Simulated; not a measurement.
# Bands by layer and vacuum level of monolayer T-MgI2, part 2 of 2

How far below the vacuum do the levels of monolayer T-MgI2 lie, and where along the normal do they sit? Spin–orbit coupling is left out of the bands unless a step names it.

DFT, PBEsol, plane-wave PAW, scalar-relativistic; PAW set soft_1.

So far, gap on the k-mesh (eV): step 2 (relaxing the atoms) 3.64.

## 3. Bands by layer

The main run: bands along the zone's path, the projected DOS and the planar potential.

input.yaml

```yaml
crystal:
  lattice:
    - [4.1400000002, 0.0, 0.0]
    - [-2.0700000001, 3.5853451718, 0.0]
    - [0.0, 0.0, 18.44]
  atoms:
    - { symbol: I, position: [0.3333333333, 0.6666666667, 0.5899277836] }
    - { symbol: Mg, position: [0.0, 0.0, 0.5] }
    - { symbol: I, position: [0.6666666667, 0.3333333333, 0.4100722164] }
kpoints:
  mp_grid: { grid: [6, 6, 1] }
scf:
  occupations: { method: fermi_dirac, width: 0.02 }
  n_extra_bands: 8
hamiltonian:
  xc: pbesol
  pseudopotentials: { kind: paw, paw: { folder: soft_1 }, xc_functional: pbe }
output:
  forces: true
  write_potential: true
  volumetric_format: []
  dos:
    projected: true
    de: 0.05
    e_range: [-30, 12]
    method: { smearing: { sigma: 0.12, scheme: gaussian } }
  eigenstates:
    kpoints:
      - [0.33333333, 0.33333333, 0.0]
      - [0.31666667, 0.31666667, 0.0]
      - [0.3, 0.3, 0.0]
      - [0.28333333, 0.28333333, 0.0]
      - [0.26666667, 0.26666667, 0.0]
      - [0.25, 0.25, 0.0]
      # [... 40 more points ...]
      - [0.36666667, 0.26666667, 0.0]
      - [0.35, 0.3, 0.0]
    e_range: [-8.0, 6.0]
    unfold:
      supercell_matrix: [[1, 0, 0], [0, 1, 0], [0, 0, 1]]
      layers:
        axis: 3
        edges: [0.193153, 0.432554, 0.467462, 0.532538, 0.567446, 0.806847]
```

On the command line:

```
dft run input.yaml --threads 4 --pin off --max-ram 11264MiB --backend cpu --events-out ev --progress --plain --runs-dir out
```

Numbers of over 12 decimals in the logs are rounded to 6 here.

Log:

```text
[...]
Crystal: 3 atoms, lattice volume = 273.711 Å³
Basis set: ecut = 420 eV, 5269 PW (Γ), exchange–correlation on 60×60×250 points (8 copies of the dense FFT grid, shifted against one another)
Bands: 30, of which v1, the nominal top of the filled ones, is band 22 counted from 1 (21 counted from 0)
Symmetry: 12 space group operations
[...]
k-points: 7 of 36
[...]
SCF iter   7: F=-16779.996969 eV  HF=-16779.996969 eV  |F-HF|=1.49e-8  |Δ(HF+E_count)|=   4.96e-7  Δρ=2.72e-6  dr2=1.74e-8  ethr=2.27e-10  ⟨swp⟩=15.6  Hψ=1723  notcnv=0
SCF 1 converged in 7 iterations: F = -16779.996969 eV  dr2 = 1.74e-8
[...]
NSCF: frozen V_eff on 48 k-points
SCF converged after 7 iterations
Free energy (F): -16779.996969 eV
[...]
Internal energy: -16779.996969 eV  (E = F + TS)
E sigma→0 (E₀):  -16779.996969 eV
Fermi energy:    -0.406379 eV
[...]
--- Forces (eV/Å), atoms counted from 1 ---
  atom   1  I     -0.00000000     0.00000000     0.02895309
  atom   2  Mg     0.00000000     0.00000000     0.00000000
  atom   3  I      0.00000000    -0.00000000    -0.02895309
  max |Σ_I F_I| component: 6.94e-18 eV/Å
--- Band table (eV; the first three rows and the last of 7) ---
  k-point 0: bands = [... 18 lower, -2.5133, -2.5133, -2.2208, -2.2208, 1.8555, 2.6042, 3.8452, 3.9426, ... 4 higher]
  k-point 1: bands = [... 18 lower, -3.0264, -2.8143, -2.7468, -2.3076, 2.5268, 3.2286, 3.9329, 3.9877, ... 4 higher]
  k-point 2: bands = [... 18 lower, -3.7600, -3.2483, -2.7953, -2.5567, 1.8568, 3.2270, 3.7685, 4.7415, ... 4 higher]
  k-point 6: bands = [... 18 lower, -4.7314, -4.1974, -2.9972, -2.9972, 2.2719, 4.2524, 4.2524, 5.7660, ... 4 higher]
```

Run time: 8.1 s. Hardware: 4 threads of Arm Neoverse N1, shared host; peak memory 0.58 GiB.

This step gave:

| Item | Value |
| --- | --- |
| free energy | -16779.9970 eV |
| Fermi energy | -0.4064 eV |
| zero of energy | valence-band maximum |
| share of occupied states in no projected shell | 0.0143 of the occupied states in the window |

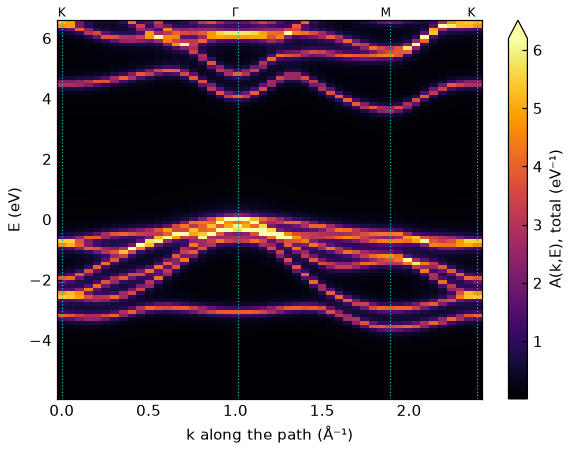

A(k,E), total over k along the path and E. Zero: valence-band maximum.

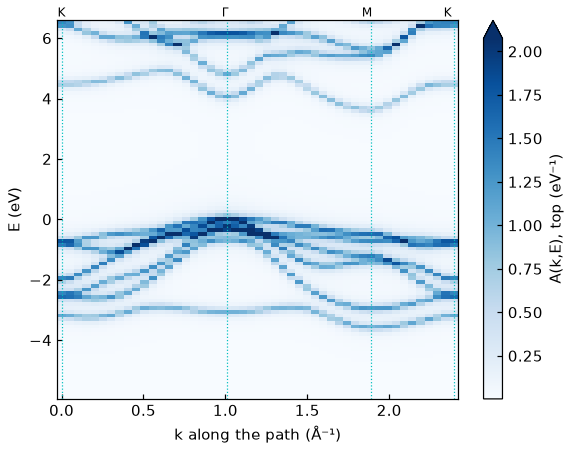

A(k,E), top over k along the path and E. Zero: valence-band maximum.

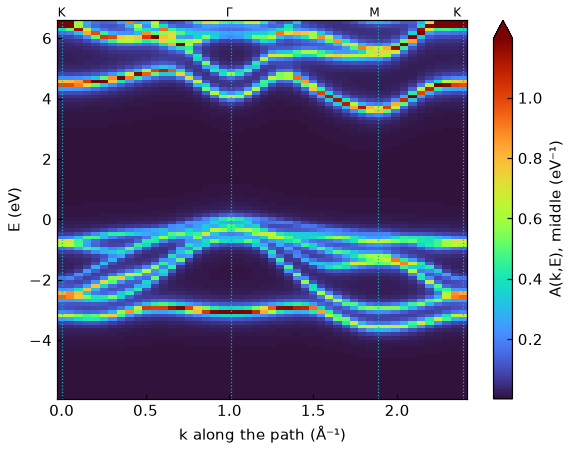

A(k,E), middle over k along the path and E. Zero: valence-band maximum.

Peaks of A(k,E) at the labelled points: for each region the eleven nearest the zero at most, each over 6 % of that point's highest, and the highest may be left out; weight and spread sum the levels within three half widths or 0.3 eV, so near peaks share levels. Peaks of the spectral function, the first 40 of 70 rows:

| point | weight on | E (eV) | A (1/eV) | weight near the peak | rms spread of levels (eV) |
| --- | --- | --- | --- | --- | --- |
| K | total | -3.19 | 4.08 | 1 | 0 |
| K | total | -2.51 | 8.087 | 2 | 0 |
| K | total | -1.99 | 4.164 | 1 | 0 |
| K | total | -0.79 | 7.896 | 2 | 0 |
| K | total | 4.49 | 3.994 | 1 | 0 |
| K | total | 6.47 | 7.965 | 2 | 0 |
| K | top | -3.19 | 1.098 | 0.268 | 0 |
| K | top | -2.51 | 2.351 | 0.58 | 0 |
| K | top | -1.99 | 1.505 | 0.366 | 0 |
| K | top | -0.79 | 2.531 | 0.641 | 0 |
| K | top | 4.49 | 0.977 | 0.245 | 0 |
| K | top | 6.47 | 2.11 | 0.53 | 0 |
| K | middle | -3.19 | 0.685 | 0.168 | 0 |
| K | middle | -2.51 | 1.382 | 0.345 | 0 |
| K | middle | -1.99 | 0.176 | 0.035 | 0 |
| K | middle | -0.79 | 1 | 0.253 | 0 |
| K | middle | 4.49 | 1.402 | 0.351 | 0 |
| K | middle | 6.47 | 2.389 | 0.6 | 0 |
| Γ | total | -3.07 | 3.976 | 1 | 0 |
| Γ | total | -0.67 | 4.444 | 1 | 0 |
| Γ | total | -0.29 | 8.652 | 4 | 0.146 |
| Γ | total | -0.01 | 8.559 | 4 | 0.146 |
| Γ | total | 4.07 | 4.051 | 1 | 0 |
| Γ | total | 4.83 | 4.024 | 1 | 0 |
| Γ | total | 6.09 | 5.995 | 2 | 0.049 |
| Γ | total | 6.13 | 6.014 | 2 | 0.049 |
| Γ | top | -3.07 | 1.004 | 0.252 | 0 |
| Γ | top | -0.67 | 1.362 | 0.302 | 0 |
| Γ | top | -0.29 | 2.928 | 1.39 | 0.146 |
| Γ | top | -0.01 | 3.043 | 1.39 | 0.146 |
| Γ | top | 4.07 | 1.091 | 0.269 | 0 |
| Γ | top | 4.83 | 1.096 | 0.273 | 0 |
| Γ | top | 6.15 | 1.822 | 0.587 | 0.048 |
| Γ | middle | -3.07 | 1.211 | 0.305 | 0 |
| Γ | middle | -0.67 | 0.502 | 0.117 | 0 |
| Γ | middle | -0.29 | 0.695 | 0.274 | 0.144 |
| Γ | middle | -0.01 | 0.498 | 0.274 | 0.144 |
| Γ | middle | 4.07 | 0.664 | 0.164 | 0 |
| Γ | middle | 4.83 | 0.562 | 0.14 | 0 |
| Γ | middle | 6.13 | 0.254 | 0.069 | 0.049 |

The DOS has structure finer than the step of the table below, so its rows give means over 2 eV, whole bins alone (the curve runs from -13.8 to 7.34 eV). Peaks (eV: height): total -11.2: 8.61, -0.6: 8.67, 6.0: 7.29, 7.2: 9.21; I 5p -3.0: 3.21, -1.9: 3.36, -1.5: 5.17, -0.6: 8.55; I 5s -11.2: 8.50; Mg 3s -3.3: 0.800, 3.6: 0.432, 4.3: 1.70, 4.8: 1.12; Mg 3p* 5.4: 3.58, 6.0: 6.86, 6.7: 5.76, 7.2: 8.99.

* holds the states left over by the projection beside any projected weight of its own. Table of DOS by E, zero at the valence-band maximum; means over each step; values in states/eV/cell:

| E (eV) | total | I 5p | I 5s | Mg 3s | Mg 3p* |
| --- | --- | --- | --- | --- | --- |
| -12 | 1.89 | 0.0126 | 1.80 | 0.0767 | 0.00258 |
| -10 | 0.108 | 2.5e-4 | 0.107 | 6.8e-4 | 1.5e-4 |
| -8 | 0 | 0 | 0 | 0 | 0 |
| -6 | 0 | 0 | 0 | 0 | 0 |
| -4 | 0.770 | 0.561 | 0.0235 | 0.179 | 0.00607 |
| -2 | 2.65 | 2.49 | 0.0246 | 0.0630 | 0.0715 |
| 0 | 2.58 | 2.54 | 0.00268 | 0.00561 | 0.0339 |
| 2 | 0 | 0 | 0 | 0 | 0 |
| 4 | 1.01 | 0.238 | 0.0293 | 0.504 | 0.238 |
| 6 | 3.14 | 0.0717 | 0.00698 | 0.0728 | 2.99 |

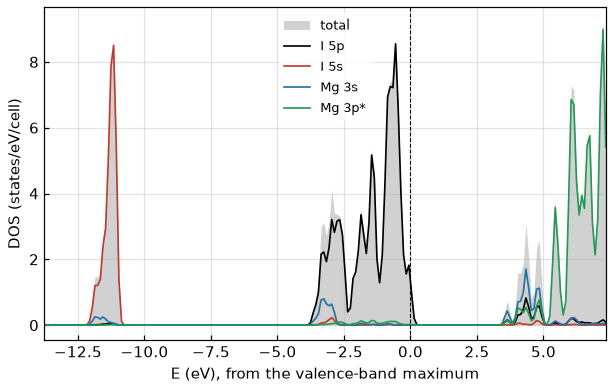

DOS against E.

This run's widths, added to any smearing of the DOS itself: Gaussian 0.15 eV, Lorentzian 0.05 eV plus 0.05 an eV of depth. Table of intensity by binding energy, zero at the valence-band maximum; values in % of the maximum within 13 eV:

| binding energy (eV) | 21.2 eV | 100 eV | 1486.7 eV | 5950 eV |
| --- | --- | --- | --- | --- |
| 0 | 19.0 | 7.83 | 19.1 | 19.1 |
| 2 | 29.1 | 13.1 | 29.3 | 29.4 |
| 4 | 2.05 | 1.87 | 2.36 | 2.43 |
| 6 | 0.221 | 0.589 | 0.495 | 0.644 |
| 8 | 0.0896 | 1.21 | 0.771 | 1.15 |
| 10 | 0.0490 | 7.55 | 4.48 | 6.98 |
| 12 | - | 30.0 | 17.3 | 26.9 |

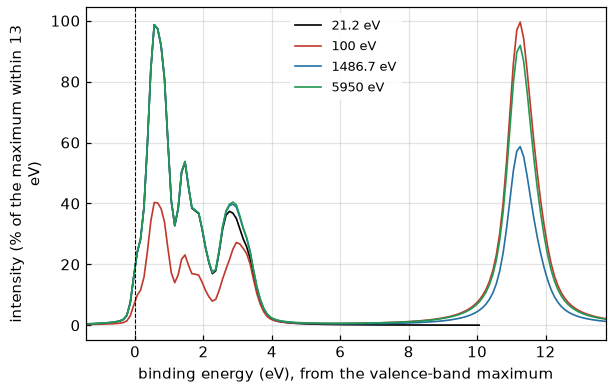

Intensity against binding energy.

Maxima picked by a test of local sharpness, so broad peaks and shoulders can be missing; peaks within 0.45 eV of a curve's cut are left out. Valence peaks, by row:

| photon energy (eV) | binding energy (eV) | height (% of the maximum within 13 eV) | main shell | its share (%) |
| --- | --- | --- | --- | --- |
| 21.2 | 2.736 | 37.42 | I 5p | 99.58 |
| 21.2 | 1.436 | 54.47 | I 5p | 99.94 |
| 21.2 | 0.5855 | 100 | I 5p | 99.98 |
| 100 | 11.24 | 100 | I 5s | 98.41 |
| 100 | 2.986 | 27.37 | I 5p | 49.1 |
| 100 | 1.436 | 23.53 | I 5p | 91.39 |
| 100 | 0.5855 | 40.94 | I 5p | 96.47 |
| 1487 | 11.24 | 58.95 | I 5s | 99.06 |
| 1487 | 2.886 | 39.77 | I 5p | 90.86 |
| 1487 | 1.436 | 54.74 | I 5p | 99.23 |
| 1487 | 0.5855 | 100 | I 5p | 99.76 |
| 5950 | 11.24 | 92.39 | I 5s | 99.52 |
| 5950 | 2.886 | 40.51 | I 5p | 89.15 |
| 5950 | 1.436 | 54.83 | I 5p | 98.99 |
| 5950 | 0.5855 | 100 | I 5p | 99.68 |

From the valence-band maximum. Table of planar mean, electrostatic potential by z:

| z (Å) | planar mean, electrostatic potential (eV) |
| --- | --- |
| 0 | 6.42 |
| 1 | 6.42 |
| 2 | 6.42 |
| 3 | 6.42 |
| 4 | 6.41 |
| 5 | 6.39 |
| 6 | 5.89 |
| 7 | -2.09 |
| 8 | -4.21 |
| 9 | -4.60 |
| 10 | -1.34 |
| 11 | -3.79 |
| 12 | 4.46 |
| 13 | 6.32 |
| 14 | 6.41 |
| 15 | 6.41 |
| 16 | 6.42 |
| 17 | 6.42 |
| 18 | 6.42 |

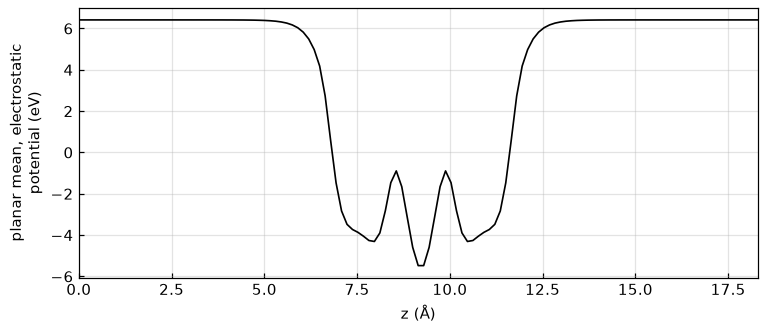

Planar mean, electrostatic potential, plotted against z.

The intensity, Mg L2,3 has structure finer than the step of the table below, so its rows give means over 1 eV, whole bins alone (the curve runs from -13.8 to 1.44 eV). Peaks (eV: height): -11.7: 23.3, -3.2: 99.7.

Shapes are the site's partial DOS without matrix elements, which overweights lines from ligand s bands. Intensity, Mg L2,3 against emission energy less the core level's binding energy, zero at the valence-band maximum; means over each step:

| emission energy less the core level's binding energy (eV) | intensity, Mg L2,3 (% of the unpolarised maximum) |
| --- | --- |
| -13 | 3.23 |
| -12 | 17.5 |
| -11 | 13.1 |
| -10 | 2.10 |
| -9 | 0.690 |
| -8 | 0.433 |
| -7 | 0.403 |
| -6 | 0.556 |
| -5 | 1.49 |
| -4 | 28.3 |
| -3 | 77.3 |
| -2 | 11.9 |
| -1 | 4.82 |
| 0 | 1.02 |

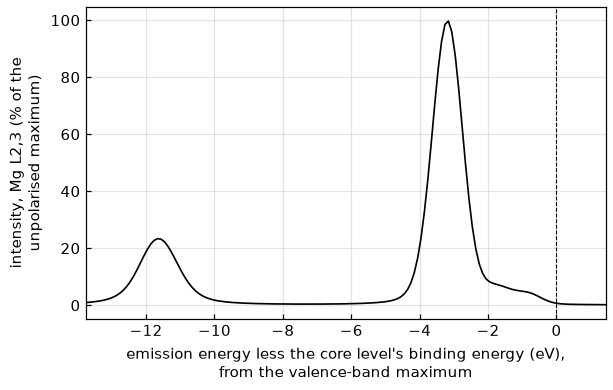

Intensity, Mg L2,3 against emission energy less the core level's binding energy.

The spectra weight each projected shell by its atomic cross section (Dirac–Hartree–Slater) and angular factor, for linear light with the analyser at 0° from the polarisation. Broadening, on top of any smearing of the DOS itself: a Gaussian of 0.15 eV and a Lorentzian of 0.05 eV plus 0.05 times the binding energy (full widths), Fermi edge at 77 K. Each atom is damped by exp[−depth/(λ cos θ)], θ = 30° from the normal, λ from the universal curve. Curves are cut 10 eV under the photon energy, above any shell that the free atom's threshold puts out of reach, or at the lower edge of the window: 10.1 eV at 21.2 eV, 13.8 eV at 100 eV, 13.8 eV at 1486.7 eV and 13.8 eV at 5950 eV. A star in tables and legends marks shells that hold the states left over by the projection (1.4 % of the filled ones), a stand-in for orbitals that the files don't project on. Dipole terms alone, which is rough above 3 keV; no background, satellites or final-state effects.

Share of each shell in the spectrum's area (%), by photon energy:

| shell | 21.2 eV | 100 eV | 1486.7 eV | 5950 eV |
| --- | --- | --- | --- | --- |
| I 5s | 0.0 | 62.4 | 32.3 | 43.1 |
| I 5p | 99.7 | 30.3 | 66.7 | 56.4 |
| Mg 3s | 0.3 | 6.3 | 1.0 | 0.5 |

Cross sections used, in Mb an electron:

| shell | 21.2 eV | 100 eV | 1486.7 eV | 5950 eV |
| --- | --- | --- | --- | --- |
| I 5s | - | 0.046 | 9.6e-4 | 7.1e-5 |
| I 5p | 1.9 | 0.024 | 7.5e-4 | 3.8e-5 |
| Mg 3s | 0.12 | 0.029 | 1.8e-4 | 4.8e-6 |

Regions along c: top from 10.5 to 14.9 Å, middle from 8.6 to 9.8 Å.

States with weight above 0.08 nearest the zero at K of the zone, within the window kept, -3.6 to 6.6 eV (levels that the program groups as degenerate share a row):

| E (eV) | weight, total | weight, top | weight, middle |
| --- | --- | --- | --- |
| -3.19 | 1.00 | 0.27 | 0.17 |
| -2.51 | 2.00 | 0.58 | 0.34 |
| -1.98 | 1.00 | 0.37 | 0.04 |
| -0.78 | 2.00 | 0.64 | 0.25 |
| 4.49 | 1.00 | 0.24 | 0.35 |
| 6.47 | 2.00 | 0.53 | 0.60 |

States with weight above 0.08 nearest the zero at Γ of the zone, within the window kept, -3.6 to 6.6 eV (levels that the program groups as degenerate share a row):

| E (eV) | weight, total | weight, top | weight, middle |
| --- | --- | --- | --- |
| -3.06 | 1.00 | 0.25 | 0.30 |
| -0.67 | 1.00 | 0.30 | 0.12 |
| -0.29 | 2.00 | 0.68 | 0.16 |
| 0.00 | 2.00 | 0.71 | 0.11 |
| 4.08 | 1.00 | 0.27 | 0.16 |
| 4.83 | 1.00 | 0.27 | 0.14 |
| 6.07 | 1.00 | 0.24 | 0.04 |
| 6.16 | 1.00 | 0.34 | 0.03 |

States with weight above 0.08 nearest the zero at M of the zone, within the window kept, -3.6 to 6.6 eV (levels that the program groups as degenerate share a row):

| E (eV) | weight, total | weight, top | weight, middle |
| --- | --- | --- | --- |
| -3.58 | 1.00 | 0.28 | 0.17 |
| -2.95 | 1.00 | 0.31 | 0.13 |
| -1.40 | 1.00 | 0.30 | 0.18 |
| -1.21 | 1.00 | 0.31 | 0.12 |
| -0.72 | 1.00 | 0.30 | 0.15 |
| -0.46 | 1.00 | 0.37 | 0.03 |
| 3.64 | 1.00 | 0.22 | 0.29 |
| 5.42 | 1.00 | 0.29 | 0.14 |
| 5.61 | 1.00 | 0.28 | 0.23 |
| 6.62 | 1.00 | 0.34 | 0.14 |

The largest force component on a free atom is 0.029 eV/Å, so the atoms are at rest for these settings too.

## 4. Results

| Quantity | Value |
| --- | --- |
| ionisation potential | 6.42 eV |
| electron affinity (Kohn–Sham) | 2.78 eV |

What this shows: The valence top of monolayer T-MgI2 lies 6.42 eV below the vacuum and the lowest empty level 2.78 eV. The gap on the path is indirect, from Γ to M. At 21.2 eV the valence spectrum has its highest listed peaks within 9.65 eV at 0.6 eV (I 5p), 1.4 eV (I 5p) and 2.7 eV (I 5p). At 1486.7 eV the valence spectrum has its highest listed peaks within 13 eV at 0.6 eV (I 5p), 1.4 eV (I 5p), 2.9 eV (I 5p) and 11.2 eV (I 5s). The shell named is the one with most of the intensity, cross sections included, not always the one with most states there. In the main run, from 1486.7 eV towards hard X-rays the I 5s share grows by 11 points, as its cross section falls more slowly with photon energy than those of the shells it gains on. The in-plane lattice is the parent's, not this functional's own, and band edges are sensitive to such strain. Spin–orbit coupling is left out, which matters for the heavy atoms here. The affinity uses the Kohn–Sham gap, which is too small, so the true affinity is lower and the true ionisation potential usually higher.

[Logs are printed without paths, hosts, clocks, repeated set-up lines and the standing remarks that a program may print on its own settings, such as how far it seeks lower states.]

[Hosts, paths, dates, database ids (printed as entryN), source tags and the programs' standing remarks are cut or masked in the printed files.]

[Maps of the electrostatic potential energy from the program leave out the sawtooth potential of an applied field or a dipole correction, so their vacuum need not be flat; work functions include it.]
